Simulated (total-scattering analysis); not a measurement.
# Nearest neighbours in liquid Ni

Liquid Ni at 2120 K, in a periodic box of 600 atoms; classical molecular dynamics, EAM universal-3 functions (Foiles, Baskes and Daw, Phys. Rev. B 33, 7983 (1986)). The density is 7.59 g/cm³, the mean pressure 2.9 GPa. All curves are averages over 8.0 ps. How it was made: 600 atoms placed at random at 7.86 g/cm³, melted at 2330 K for 8 ps, cooled at 100 K/ps.

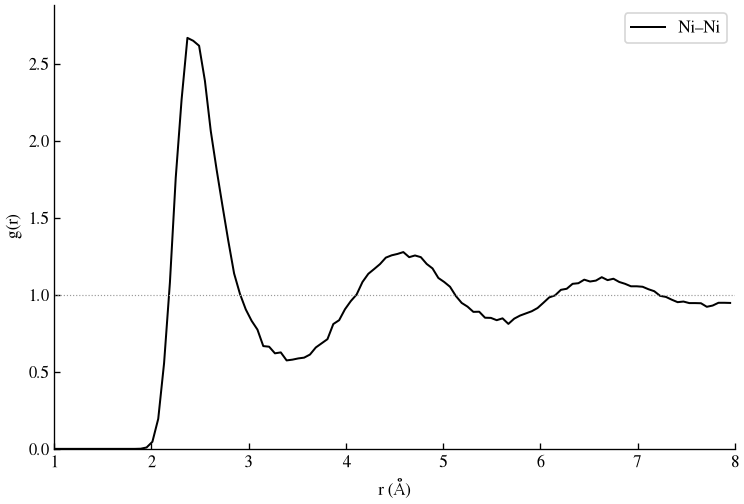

The Ni–Ni curve has its first peak at 2.45 Å and its first minimum at 3.48 Å. Counting up to there gives 13.09 Ni atoms around each Ni. g(r) doesn't fall to zero there (it stays at 0.58), so the count depends somewhat on where the shell is taken to end. Far out g(r) tends to 1, the average density: there is no long-range order.

Values given without a source come from calculations.

Cost of the run (LAMMPS, dynamics of 12641 steps in all, Ni, 600 atoms): 7 s of wall time on 1 thread of Arm Neoverse V2, shared host.
